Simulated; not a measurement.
# Structure of Ca₃P₂O₈

Ca₃P₂O₈, trigonal, space group R3̄m (No. 166), with a = 5.219 Å and c = 18.590 Å. Cell and atoms were relaxed with r²SCAN with rVV10 dispersion.

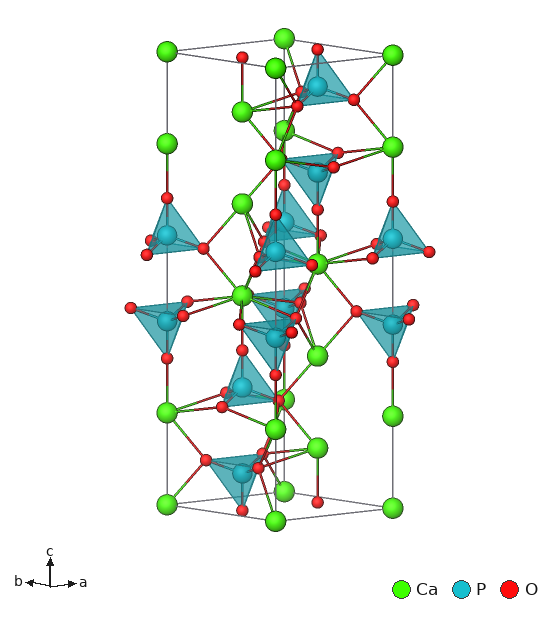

The P atoms sit inside the shaded polyhedra. The frame is the conventional cell. Atoms beyond the cell are drawn where they complete the neighbours of those inside.

Of the 9 Ca atoms in the cell, 3 have six O neighbours, 2.42 Å away. The other 6 have ten O neighbours, one at 2.23 Å and nine at 2.47–2.67 Å. Around each P lie four O, at the corners of a tetrahedron, 1.52–1.54 Å away. No two PO₄ tetrahedra have an atom in common. Taken together, the bonds run through the whole crystal in three dimensions.

With 3 formula units in a cell of 438.6 Å³ the density is 3.52 g/cm³.

The run (cell relaxation, r2SCAN+rVV10, Ca3P2O8, 13 atoms, k-mesh 6×6×6, cutoff 520 eV) took 100 s on 4 threads of Arm Neoverse V1, shared host.
